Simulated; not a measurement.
**Pb_Al (0) in a 72-atom cell of AlGaN2 (P3m1)**

One charge state (0) of a substitutional impurity in AlGaN2 (P3m1), run in a cell of 72 host atoms with 1 Al taken out and 1 Pb put in.

Program: an electronic-structure code. Level of theory: plane-wave PAW DFT, PBEsol; relaxation and single points of a defect supercell. Results are calculated unless marked as measured.

### Step 1. Set-up

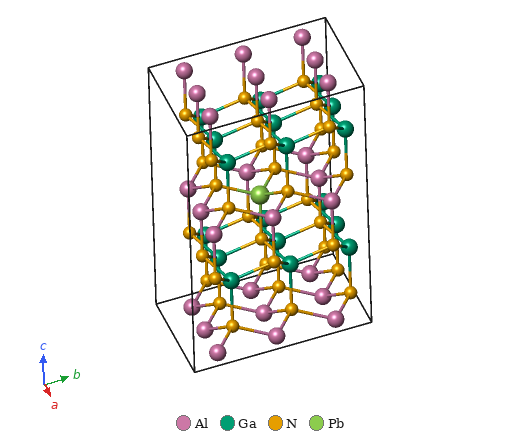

Start, viewed slightly off an axis; aluminium pink, gallium teal, nitrogen orange, lead green. Some periodic images of atoms are drawn too.

The cell holds 72 atoms: 17 Al, 18 Ga, 36 N and 1 Pb. Cell: a = 9.440 Å, b = 9.440 Å, c = 10.193 Å, α = 90.0°, β = 90.0°, γ = 120.0°. It derives from AlGaN2 (space group P3m1). Nearest the centre at fractional (0.667, 0.667, 0.500): Pb65 at 0.00 Å, N68 at 1.90 Å, N47 at 1.91 Å, N71 at 1.91 Å, N39 at 1.91 Å, Ga46 at 3.12 Å, Ga70 at 3.12 Å, Ga38 at 3.12 Å.

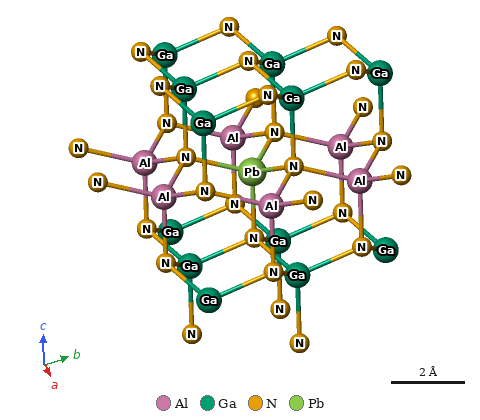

The atoms within 5 Å of the centre.

Structure file:

```xyz
72
Lattice="9.4401 0.0000 0.0000 -4.7200 8.1753 0.0000 0.0000 0.0000 10.1926" Properties=species:S:1:pos:R:3 pbc="T T T"
Al    0.0000    0.0000    5.0939
Ga    1.5733    0.9084    2.5339
N     1.5733    0.9084    0.5736
N     0.0000    0.0000    3.1959
Al    0.0000    0.0000   10.1902
Ga    1.5733    0.9084    7.6302
N     1.5733    0.9084    5.6700
N     0.0000    0.0000    8.2923
Al   -1.5733    2.7251    5.0939
Ga    0.0000    3.6335    2.5339
N     0.0000    3.6335    0.5736
N    -1.5733    2.7251    3.1959
Al   -1.5733    2.7251   10.1902
Ga    0.0000    3.6335    7.6302
N     0.0000    3.6335    5.6700
N    -1.5733    2.7251    8.2923
Al   -3.1467    5.4502    5.0939
Ga   -1.5733    6.3586    2.5339
N    -1.5733    6.3586    0.5736
N    -3.1467    5.4502    3.1959
Al   -3.1467    5.4502   10.1902
Ga   -1.5733    6.3586    7.6302
N    -1.5733    6.3586    5.6700
N    -3.1467    5.4502    8.2923
Al    3.1467    0.0000    5.0939
Ga    4.7200    0.9084    2.5339
N     4.7200    0.9084    0.5736
N     3.1467    0.0000    3.1959
Al    3.1467    0.0000   10.1902
Ga    4.7200    0.9084    7.6302
N     4.7200    0.9084    5.6700
N     3.1467    0.0000    8.2923
Al    1.5733    2.7251    5.0939
Ga    3.1467    3.6335    2.5339
N     3.1467    3.6335    0.5736
N     1.5733    2.7251    3.1959
Al    1.5733    2.7251   10.1902
Ga    3.1467    3.6335    7.6302
N     3.1467    3.6335    5.6700
N     1.5733    2.7251    8.2923
Al    0.0000    5.4502    5.0939
Ga    1.5733    6.3586    2.5339
N     1.5733    6.3586    0.5736
N     0.0000    5.4502    3.1959
Al    0.0000    5.4502   10.1902
Ga    1.5733    6.3586    7.6302
N     1.5733    6.3586    5.6700
N     0.0000    5.4502    8.2923
Al    6.2934    0.0000    5.0939
Ga    7.8667    0.9084    2.5339
N     7.8667    0.9084    0.5736
N     6.2934    0.0000    3.1959
Al    6.2934    0.0000   10.1902
Ga    7.8667    0.9084    7.6302
N     7.8667    0.9084    5.6700
N     6.2934    0.0000    8.2923
Al    4.7200    2.7251    5.0939
Ga    6.2934    3.6335    2.5339
N     6.2934    3.6335    0.5736
N     4.7200    2.7251    3.1959
Al    4.7200    2.7251   10.1902
Ga    6.2934    3.6335    7.6302
N     6.2934    3.6335    5.6700
N     4.7200    2.7251    8.2923
Pb    3.1467    5.4502    5.0939
Ga    4.7200    6.3586    2.5339
N     4.7200    6.3586    0.5736
N     3.1467    5.4502    3.1959
Al    3.1467    5.4502   10.1902
Ga    4.7200    6.3586    7.6302
N     4.7200    6.3586    5.6700
N     3.1467    5.4502    8.2923
```

Known beforehand: the electronic dielectric constant, (5.11, 5.11, 5.28), and the static one, (9.11, 9.11, 10.27), from a response run on this crystal (DFPT, PBEsol) at that run's own cell.

The cell's shortest repeat is 9.4 Å.

The run is spin-polarised, with the moment locked to 1 μB.

### Step 2. Relaxing the atoms, PBEsol

Random displacements of about 0.05 Å break the site symmetry at the start, so that the relaxation can reach a distorted minimum if there is one. Forces are taken at one point at (¼, ¼, ¼). The electron count is odd, so at least one spin is unpaired; this run locks the moment at 1 μB.

The input, q0_M1.relax/input.yaml:

```yaml
crystal:
  lattice:
    - [3.14668549, 0.0, 0.0]
    - [-1.57334275, 2.72510957, 0.0]
    - [0.0, 0.0, 5.09631801]
  atoms:
    - { symbol: Al, position: [0.0, 0.0, 0.99952902] }
    - { symbol: Ga, position: [0.66666667, 0.33333333, 0.4972043] }
    - { symbol: "N", position: [0.66666667, 0.33333333, 0.11255905] }
    - { symbol: "N", position: [0.0, 0.0, 0.62710764] }
  supercell: [3, 3, 2]
  defects: [{ substitution: { at: 64, symbol: Pb } }]
basis:
  ecutwfc: 420
  xc_grid: 2
hamiltonian:
  xc: pbesol
kpoints:
  mp_grid: { grid: [1, 1, 1], shift: [0.25, 0.25, 0.25] }
magnetization:
  spin_polarized: true
  initial_magnetization: 1
  spin_locking: { lock_magnetization: hard }
scf:
  occupations: { method: fixed }
  max_iter: 60
output:
  forces: true
  charged_corrections: { epsilon: [5.11, 5.11, 5.28], static_epsilon: [9.11, 9.11, 10.27] }
relax:
  f_tol: 0.02
  max_steps: 80
  random_displacement: { amplitude: 0.05, seed: 6111 }
checkpoint:
  write: "../q0_M1.relax.run"
  compress: false
  write_wavefunctions: true
  write_every: 100000
```

Command:

```sh
dft run input.yaml --threads 4 --pin off --max-ram 7536MiB --backend cpu --events-out ev --progress --plain --runs-dir out
```

Numbers of over 12 decimals in the logs are rounded to 6 here.

The log of the run:

```text
[... repeated set-up lines and file paths are left out, and long positions are rounded to six places ...]
Engine: dft, aarch64-unknown-linux-gnu
Pseudopotentials: kind: paw
Pseudopotential: Al, paw, valence charge 3, recommended cutoff 420 eV (normal), Al.paw
Pseudopotential: Ga, paw, valence charge 13, recommended cutoff 420 eV (normal), Ga.paw
Pseudopotential: N, paw, valence charge 5, recommended cutoff 420 eV (normal), N.paw
Pseudopotential: Pb, paw, valence charge 14, recommended cutoff 420 eV (normal), Pb.paw
Functional definition: PBEsol
  exchange = pbesol_x
  correlation = pbesol_c
Crystal: 72 atoms, lattice volume = 786.622 Å³
Basis set: ecut = 420 eV, 15335 PW (Γ), exchange–correlation on 128×128×144 points (8 copies of the dense FFT grid, shifted against one another)
Bands: 312, of which v1, the nominal top of the filled ones, is band 240 counted from 1 (239 counted from 0)
Symmetry: 1 space group operations
k-points: 1
Non-local potential: Al, projectors of the file, l = 0: 2, l = 1: 2, l = 2: 1
Non-local potential: Ga, projectors of the file, l = 0: 2, l = 1: 2, l = 2: 3, l = 3: 1
Non-local potential: N, projectors of the file, l = 0: 2, l = 1: 2, l = 2: 1
Non-local potential: Pb, projectors of the file, l = 0: 2, l = 1: 2, l = 2: 2, l = 3: 2
PAW form: soft (Blöchl's): semilocal exchange-correlation on the pseudo side does not see the compensation charge
PAW frozen core: Al, regenerated for the run's functional, and the local potential with it (the file was generated under x = pbe(κ = 0.804, μ = 0.219515), c = pbe(β = 0.066725))
PAW frozen core: Ga, regenerated for the run's functional, and the local potential with it (the file was generated under x = pbe(κ = 0.804, μ = 0.219515), c = pbe(β = 0.066725))
PAW frozen core: N, regenerated for the run's functional, and the local potential with it (the file was generated under x = pbe(κ = 0.804, μ = 0.219515), c = pbe(β = 0.066725))
PAW frozen core: Pb, regenerated for the run's functional, and the local potential with it (the file was generated under x = pbe(κ = 0.804, μ = 0.219515), c = pbe(β = 0.066725))
PAW one-centre angular grid: Al, 110 points (default); XC on 64 Gauss nodes
PAW one-centre angular grid: Ga, 590 points (default); XC on 64 Gauss nodes
PAW one-centre angular grid: N, 110 points (default); XC on 64 Gauss nodes
PAW one-centre angular grid: Pb, 590 points (default); XC on 64 Gauss nodes
Initial density: superposition of atomic densities (chi_scale 0.1, normalization cell, long waves kept (reshape's long-wave potential 0.21 eV rms))
Starting moments: Σ|m| = 1 μB on 72 of 72 sites
Initial wavefunctions: pseudopotential atomic-orbital guess
Functional: x = pbesol(κ = 0.804, μ = 0.123457), c = pbesol(β = 0.046)
SCF iter   1: F=—  HF=-101771.562225 eV  |F-HF|=—  |Δ(HF+E_count)|=         —  Δρ=5.78e-2 (↑5.70e-2 ↓5.78e-2)  dr2=1.12e2  dr2_m=1.40e-2  M=1.000 μB ∫|m|=1.024 μB  β_m=0.30  ethr=3.10e-3  ⟨swp⟩=5.0  Hψ=2248  notcnv=0  defer=138
preconditioner: auto → Resta (q_TF=auto, 2.512 Å⁻¹)  ε∞=4.1  [insulator: Δε(μ)=0.680 eV  Ē_g=16.542 eV  n_scr=212 (ndim 8)  ℏωp=29.0 eV  f_vac=0.000  ε∞_Penn≈4.1]
spin=Collinear: Resta preconditioning applied to the charge; magnetization (m = ρ↑ − ρ↓) channel mixes plain (no charge-response kernel on spin).
SCF iter   2: F=—  HF=-101747.147108 eV  |F-HF|=—  |Δ(HF+E_count)|=    2.44e1  Δρ=3.19e-2 (↑3.11e-2 ↓3.19e-2)  dr2=3.24e1  dr2_m=7.60e-3  M=1.000 μB ∫|m|=1.024 μB  β_m=0.46  ethr=3.10e-3  ⟨swp⟩=3.0  Hψ=1093  notcnv=0  defer=134
SCF iter   3: F=—  HF=-101737.858566 eV  |F-HF|=—  |Δ(HF+E_count)|=    9.29e0  Δρ=1.19e-2 (↑1.14e-2 ↓1.19e-2)  dr2=2.69e0  dr2_m=8.83e-3  M=1.000 μB ∫|m|=1.119 μB  β_m=0.68  ethr=3.10e-3  ⟨swp⟩=3.5  Hψ=1174  notcnv=0  defer=139
SCF iter   4: F=—  HF=-101737.116852 eV  |F-HF|=—  |Δ(HF+E_count)|=   7.42e-1  Δρ=1.60e-3 (↑1.60e-3 ↓1.60e-3)  dr2=9.34e-2  dr2_m=1.58e-3  M=1.000 μB ∫|m|=1.081 μB  β_m=0.72  ethr=5.62e-4  ⟨swp⟩=3.5  Hψ=868  notcnv=0  defer=141
SCF iter   5: F=—  HF=-101737.119989 eV  |F-HF|=—  |Δ(HF+E_count)|=   3.14e-3  Δρ=1.09e-3 (↑1.09e-3 ↓1.05e-3)  dr2=2.25e-2  dr2_m=5.27e-4  M=1.000 μB ∫|m|=1.075 μB  β_m=0.74  ethr=1.95e-5  ⟨swp⟩=5.0  Hψ=1079  notcnv=0  defer=141
SCF iter   6: F=—  HF=-101737.120471 eV  |F-HF|=—  |Δ(HF+E_count)|=   4.81e-4  Δρ=3.15e-4 (↑3.15e-4 ↓3.05e-4)  dr2=2.83e-3  dr2_m=4.35e-5  M=1.000 μB ∫|m|=1.065 μB  β_m=0.71  ethr=4.70e-6  ⟨swp⟩=4.0  Hψ=1200  notcnv=0  defer=141
SCF iter   7: F=—  HF=-101737.120749 eV  |F-HF|=—  |Δ(HF+E_count)|=   2.78e-4  Δρ=7.26e-5 (↑7.04e-5 ↓7.26e-5)  dr2=1.45e-4  dr2_m=3.22e-6  M=1.000 μB ∫|m|=1.062 μB  β_m=0.85  ethr=5.91e-7  ⟨swp⟩=2.5  Hψ=1109  notcnv=0  defer=141
SCF iter   8: F=—  HF=-101737.120829 eV  |F-HF|=—  |Δ(HF+E_count)|=   8.09e-5  Δρ=5.16e-5 (↑5.13e-5 ↓5.16e-5)  dr2=8.11e-5  dr2_m=2.78e-7  M=1.000 μB ∫|m|=1.062 μB  β_m=0.76  ethr=3.03e-8  ⟨swp⟩=3.0  Hψ=1185  notcnv=0  defer=141
SCF iter   9: F=-101737.120816 eV  HF=-101737.120818 eV  |F-HF|=1.81e-6  |Δ(HF+E_count)|=   1.16e-5  Δρ=1.10e-5 (↑1.06e-5 ↓1.10e-5)  dr2=4.03e-6  dr2_m=3.09e-8  M=1.000 μB ∫|m|=1.062 μB  ethr=2.09e-9  ⟨swp⟩=4.5  Hψ=2468  notcnv=0
SCF 1 converged in 9 iterations: F = -101737.120816 eV  dr2 = 4.03e-6
  greatest PAW one-centre occupation: 0.996 electrons in one spin orbital (limit 2), on the Ga atom at site 65 (counted from 0), in its partial waves of l = 2
relax step   1: F+E_penalty+E_count = -101737.12081604 eV  Δ(F+E_penalty+E_count) = +0.000e0 eV  max|allowed force component| = 8.396e0 eV/Å  Δτ_max = 0.0000 Å  (9 SCF iters, dr2 threshold 1.00e-5 eV, accepted)
[... the SCF cycles and remarks between the steps are left out from here to the last step ...]
relax step   2: F+E_penalty+E_count = -101741.96926570 eV  Δ(F+E_penalty+E_count) = -4.848e0 eV  max|allowed force component| = 2.815e0 eV/Å  Δτ_max = 0.1956 Å  (7 SCF iters, dr2 threshold 1.00e-4 eV, accepted)
relax step   3: F+E_penalty+E_count = -101743.31288478 eV  Δ(F+E_penalty+E_count) = -1.344e0 eV  max|allowed force component| = 2.348e-1 eV/Å  Δτ_max = 0.2000 Å  (7 SCF iters, dr2 threshold 1.00e-4 eV, accepted)
relax step   4: F+E_penalty+E_count = -101743.31460298 eV  Δ(F+E_penalty+E_count) = -1.718e-3 eV  max|allowed force component| = 4.271e-1 eV/Å  Δτ_max = 0.1218 Å  (8 SCF iters, dr2 threshold 3.45e-6 eV, accepted)
relax step   5: F+E_penalty+E_count = -101743.34118862 eV  Δ(F+E_penalty+E_count) = -2.659e-2 eV  max|allowed force component| = 7.610e-2 eV/Å  Δτ_max = 0.0860 Å  (7 SCF iters, dr2 threshold 1.14e-5 eV, accepted)
relax step   6: F+E_penalty+E_count = -101743.34267997 eV  Δ(F+E_penalty+E_count) = -1.491e-3 eV  max|allowed force component| = 6.081e-2 eV/Å  Δτ_max = 0.0206 Å  (8 SCF iters, accepted)
relax step   7: F+E_penalty+E_count = -101743.34429655 eV  Δ(F+E_penalty+E_count) = -1.617e-3 eV  max|allowed force component| = 4.073e-2 eV/Å  Δτ_max = 0.0228 Å  (8 SCF iters, accepted)
relax step   8: F+E_penalty+E_count = -101743.34485056 eV  Δ(F+E_penalty+E_count) = -5.540e-4 eV  max|allowed force component| = 9.033e-3 eV/Å  Δτ_max = 0.0075 Å  (6 SCF iters, dr2 threshold 7.44e-7 eV, accepted)
iter 1 solved again at ethr=4.34e-12 eV; its pass at ethr=3.10e-3 eV (dr2=2.08e-8 eV) is discarded
SCF iter   1: F=—  HF=-101743.344851 eV  |F-HF|=—  |Δ(HF+E_count)|=         —  Δρ=1.08e-6 (↑1.08e-6 ↓8.20e-7)  dr2=2.07e-8  dr2_m=1.87e-9  M=1.000 μB ∫|m|=1.161 μB  β_m=0.30  ethr=4.34e-12  ⟨swp⟩=1.0  Hψ=1408  notcnv=0  defer=136
iter 2 did not close the SCF: its close was put off for a magnetic moment that had not settled (scf_convergence_deferred on its scf_iter line)
SCF iter   2: F=-101743.344851 eV  HF=-101743.344851 eV  |F-HF|=1.25e-9  |Δ(HF+E_count)|=  5.24e-10  Δρ=7.08e-7 (↑7.08e-7 ↓6.43e-7)  dr2=9.50e-9  dr2_m=1.20e-9  M=1.000 μB ∫|m|=1.161 μB  β_m=0.58  ethr=4.32e-12  ⟨swp⟩=3.5  Hψ=1328  notcnv=0
SCF iter   3: F=-101743.344851 eV  HF=-101743.344851 eV  |F-HF|=3.06e-10  |Δ(HF+E_count)|=   2.88e-9  Δρ=3.14e-7 (↑3.14e-7 ↓2.10e-7)  dr2=1.89e-9  dr2_m=1.64e-10  M=1.000 μB ∫|m|=1.161 μB  ethr=1.98e-12  ⟨swp⟩=1.5  Hψ=1598  notcnv=0
SCF 9 converged in 3 iterations: F = -101743.344851 eV  dr2 = 1.89e-9
relax step   9: F+E_penalty+E_count = -101743.34485056 eV  Δ(F+E_penalty+E_count) = -6.388e-9 eV  max|allowed force component| = 9.032e-3 eV/Å  Δτ_max = 0.0000 Å  (3 SCF iters, accepted)
NSCF: frozen V_eff on 1 k-points
the band table was solved once a step of the walk had ended and its energy, with any forces and stress, was formed, with the checks that follow a solve (2790 applications of the Hamiltonian). They found nothing against the state; [...]
SCF converged after 3 iterations
Magnetization: 1.0000 μB (240.0000 up, 239.0000 down)
Absolute magnetization: 1.1191 μB (∫|ρ↑−ρ↓|, with the PAW one-centre terms)
Spin contamination: 0.0023 ħ² per cell (⟨S²⟩ above its minimum at these occupations)
Per-site moments (μB) at R_I (Å): [(-0.00030131, 0.768123), (-3.7724936413582767e-6, 0.796860), (0.000577386, 0.784404), [... 69 left out ...]
Free energy (F): -101743.344851 eV
Harris-Foulkes:  -101743.344851 eV  (|F-HF|=3.06e-10)
Internal energy: -101743.344851 eV  (E = F + TS)
E sigma→0 (E₀):  -101743.344851 eV
Fermi energy:    10.999737 (↑ 10.999737, ↓ 8.487297) eV
--- Per-component energies (eV) ---
  E_band       = 56.022751
  E_kinetic    = 7577.163606
  E_local      = -46507.439240  (includes V_loc(G=0)·N_el)
  E_nonlocal   = 9909.432676
  E_hartree    = 21076.586336
  E_xc         = -4296.301089
  E_vxc        = -4455.244938  (∫ρ·V_xc dr)
  E_paw        = -57569.587233  (= ΣΔE_a)
  E_vpaw       = -8621.064276  (= ΣTr[D̂ρ^β])
  E_aug_tail   = 0.002255  (compensation charges beyond the density's cutoff)
  E_ewald      = -31950.134800
  E_core_change = 16.932638  (= ΣΔE_core)
  E_smearing   = -0.000000  (= −TS)
  E_closure    = 0.000000  (closes the sum)
  Σ components = -101743.344851   (vs F -101743.344851, Δ=0.00e0)
--- Forces (eV/Å), atoms counted from 1 ---
  atom   1  Al     0.00098249     0.00073098    -0.00061613
  atom   2  Ga    -0.00096398     0.00076120     0.00175008
  [... 31 atoms left out ...]
  atom  34  Ga     0.00014107     0.00317579     0.00067244
  [... 3 atoms left out ...]
  atom  38  Ga     0.00070599    -0.00065269    -0.00008916
  atom  39  N      0.00175870     0.00132770     0.00117482
  [... 2 atoms left out ...]
  atom  42  Ga     0.00212364    -0.00123459    -0.00014035
  [... 3 atoms left out ...]
  atom  46  Ga     0.00001343    -0.00003702    -0.00008307
  atom  47  N      0.00026452     0.00026703     0.00229623
  [... 17 atoms left out ...]
  atom  65  Pb     0.00285225    -0.00086718    -0.00903424
  [... 2 atoms left out ...]
  atom  68  N      0.00011238    -0.00015612     0.00418150
  [... 1 atom left out ...]
  atom  70  Ga     0.00134562    -0.00008757    -0.00004748
  atom  71  N     -0.00117429    -0.00241888     0.00113128
  [... 1 atom left out ...]
  max |Σ_I F_I| component: 1.62e-4 eV/Å
--- Band table (eV) ---
  k-point 0 ↑: bands = ["-7.1011", "-7.0543", "-7.0377", "-6.7307", [... 304 left out ...] "17.9642", "18.0558", "18.0885", "18.1346"]
  k-point 0 ↓: bands = ["-6.9860", "-6.9528", "-6.9335", "-6.7057", [... 304 left out ...] "17.9827", "18.0680", "18.0993", "18.1480"]
--- Relaxed structure (9 steps of the walk, 9 accepted, 0 SCFs on fresh bases) ---
  F+E_penalty+E_count = -101743.34485056 eV   max|allowed force component| = 9.032e-3 eV/Å
  atoms:
    - { symbol: Al, position: [0.004837, 0.005012, 0.500008] }
    - { symbol: Ga, position: [0.222110, 0.111322, 0.249172] }
    [... 31 atoms left out ...]
    - { symbol: Ga, position: [0.551672, 0.437833, 0.240131] }
    [... 3 atoms left out ...]
    - { symbol: Ga, position: [0.552838, 0.440433, 0.756257] }
    - { symbol: N, position: [0.537809, 0.410089, 0.568777] }
    [... 2 atoms left out ...]
    - { symbol: Ga, position: [0.551846, 0.781572, 0.240333] }
    [... 3 atoms left out ...]
    - { symbol: Ga, position: [0.553214, 0.780236, 0.756025] }
    - { symbol: N, position: [0.539928, 0.793521, 0.568251] }
    [... 17 atoms left out ...]
    - { symbol: Pb, position: [0.667547, 0.666057, 0.494120] }
    [... 2 atoms left out ...]
    - { symbol: N, position: [0.666426, 0.667068, 0.272724] }
    [... 1 atom left out ...]
    - { symbol: Ga, position: [0.893020, 0.780576, 0.756265] }
    - { symbol: N, position: [0.923559, 0.795730, 0.568790] }
    [... 1 atom left out ...]
```

Run time: 3.7 min. Hardware: 4 threads of Arm Neoverse V2, shared host; peak memory 2.8 GiB; 14 min of CPU time.

Relaxation path:

```
step  energy less that of the first step (eV)  largest force component (eV/Å)
   1                                   0.0000                          8.3962
   2                                  -4.8485                          2.8152
   3                                  -6.1921                          0.2348
   4                                  -6.1938                          0.4271
   5                                  -6.2204                          0.0761
   6                                  -6.2219                          0.0608
   7                                  -6.2235                          0.0407
   8                                  -6.2240                          0.0090
   9                                  -6.2240                          0.0090
```

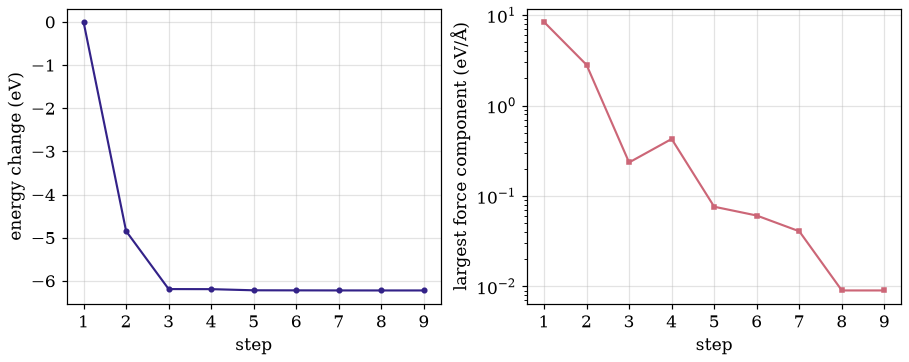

Energy and largest force along the relaxation.

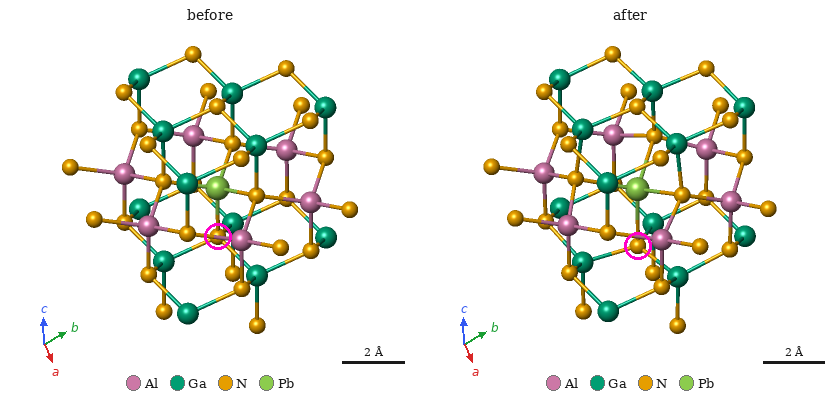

Before and after: the atoms that start within 5 Å of the centre. N68, which moves most, is ringed if it is among them.

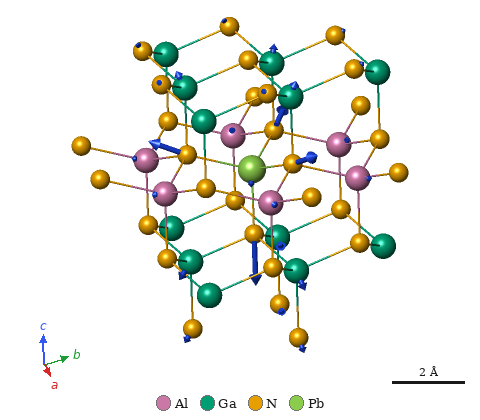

Displacements in the relaxation from the typed sites near the centre, exaggerated, the mean shift taken out; the longest in the cell stands for 0.42 Å.

The atoms that moved most (Å, from the sites as typed, ahead of the random displacement, the mean shift of all atoms taken out):

```
atom      dx      dy      dz  length
 N68  -0.002   0.001  -0.416   0.416
 N71   0.245   0.145   0.128   0.312
 N39  -0.003  -0.283   0.128   0.311
 N47  -0.219   0.127   0.123   0.281
Ga66   0.047   0.031  -0.086   0.103
Ga34  -0.003  -0.056  -0.086   0.102
Ga42  -0.051   0.029  -0.084   0.102
Ga70   0.028   0.021   0.079   0.086
```

The largest force component ends at 0.0090 eV/Å, within the tolerance of 0.02 eV/Å. The energy fell by 6.22 eV, counted from the randomly displaced start.

Neighbours of Pb65 at the end:

```
atom  distance (Å)
 N47         2.218
 N39         2.227
 N71         2.227
 N68         2.257
Al17         3.180
Al57         3.180
Ga66         3.191
Ga34         3.191
 Al1         3.192
Al33         3.194
Al49         3.199
Al41         3.199
Ga42         3.204
Ga70         3.246
Ga38         3.247
```

(Part 1 of 2 ends here.)

[Logs are printed without paths, hosts, clocks, repeated set-up lines and the standing remarks that a program may print on its own settings, such as how far it seeks lower states.]

[Hosts, paths, dates, database ids (printed as entryN), source tags and the programs' standing remarks are cut or masked in the printed files.]

[A defect's name tells the site on which it was built; relaxed atoms can leave that site.]

[For some hosts the program warned that the k-mesh of the response run may be too coarse for force constants and the static dielectric constant; such warnings are not shown here.]
